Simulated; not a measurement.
## Single-point calculation of SiH₃ClO

The run: single-point calculation of SiH₃ClO. Method and program: RKS B97M-V/def2-TZVPP.

The geometry comes from this level: PBE0-D4/def2-TZVP.

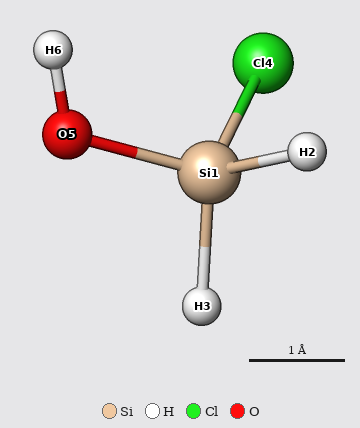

The structure (ball-and-stick view, seen at a tilt; atoms are numbered from 1 in the order of the input).

### Input
```yaml
crystal:
  periodic: [false, false, false]
  atoms:
    - {symbol: Si, position_ang: [-0.165562, 1.588994, -0.047196]}
    - {symbol: H, position_ang: [0.501844, 1.896912, -1.332888]}
    - {symbol: H, position_ang: [-1.513575, 1.020174, -0.227113]}
    - {symbol: Cl, position_ang: [-0.336558, 3.381382, 0.943699]}
    - {symbol: O, position_ang: [0.673888, 0.500566, 0.833768]}
    - {symbol: H, position_ang: [1.583219, 0.699001, 1.062577]}
basis:
  gaussian: {orbitals: def2-TZVPP}
hamiltonian: {xc: {name: B97M-V}}
```

Hardware: 8 threads of Intel Xeon @ 2.50GHz, 180 GiB of memory available, shared host.

Launch command:
```bash
dft run in.yaml --threads 8 --pin off --events-out ev --progress --plain --max-ram 19148MiB
```

### What the program printed
```
Functional definition: B97M-V
  name "B97M-V"
  cite "Mardirossian & Head-Gordon, J. Chem. Phys. 142, 074111 (2015) doi:10.1063/1.4907719"
  cite "Becke, J. Chem. Phys. 107, 8554 (1997) doi:10.1063/1.475007"
  cite "Vydrov & Van Voorhis, J. Chem. Phys. 133, 244103 (2010) doi:10.1063/1.3521275"
  # Of w^i u^j: cxij and so on, Table III.
  parameter cx00 = 1.000
  parameter cx01 = 1.308
  parameter cx02 = 1.901
  parameter cx10 = 0.416
  parameter cx11 = 3.070
  parameter css00 = 1.000
  parameter css02 = -1.855
  parameter css10 = -5.668
  parameter css32 = -20.497
  parameter css42 = -20.364
  parameter cos00 = 1.000
  parameter cos01 = 1.573
  parameter cos03 = -6.298
  parameter cos10 = 2.535
  parameter cos32 = -6.427
  parameter b = 6.0
  parameter c = 0.01
  gx(w, u) = cx00 + cx01*u + cx02*u^2 + (cx10 + cx11*u)*w
  gss(w, u) = css00 + css02*u^2 + css10*w + (css32*w^3 + css42*w^4)*u^2
  gos(w, u) = cos00 + cos01*u + cos03*u^3 + cos10*w + cos32*w^3*u^2
  exchange = spin_sum(e_x_unif_s*gx(b97_w, b97_u_x))
  correlation = spin_sum(e_c_pw_mod_same_spin*gss(b97_w, b97_u_same))
      + integral(e_c_pw_mod_opposite_spin*gos(b97_w_opposite, b97_u_opposite)) + vv10(b, c)
910 factors; their error is unknown
mean field evaluation 1: about -22489.5937 eV, gradient 5.5e1 eV
mean field evaluation 2: about -22472.8197 eV, gradient 1.1e2 eV
mean field evaluation 4: about -22494.5243 eV, gradient 3.8e0 eV
mean field evaluation 8: about -22494.5609 eV, gradient 8.6e-2 eV
mean field evaluation 16: about -22494.5357 eV, gradient 9.0e-5 eV
mean field -22494.53567605 eV, -826.6589387508 hartree, gradient 1.4e-5 eV, S^2 0.000000; 0 other end points of the search recorded, 0 dependent functions left out
reference -22494.53572614 eV, -826.6589405916 hartree; 21, 21 occupied and 136, 136 virtual orbitals, 910 factors
Total energy: -22494.53572614 eV, -826.6589405916 hartree
```

### Key numbers

- outcome: converged
- total energy: −22494.5357 eV
- SCF solution under orbital rotations: stable
- wall time: 2.5 s (CPU time 15 s)
- peak memory: 0.56 GiB
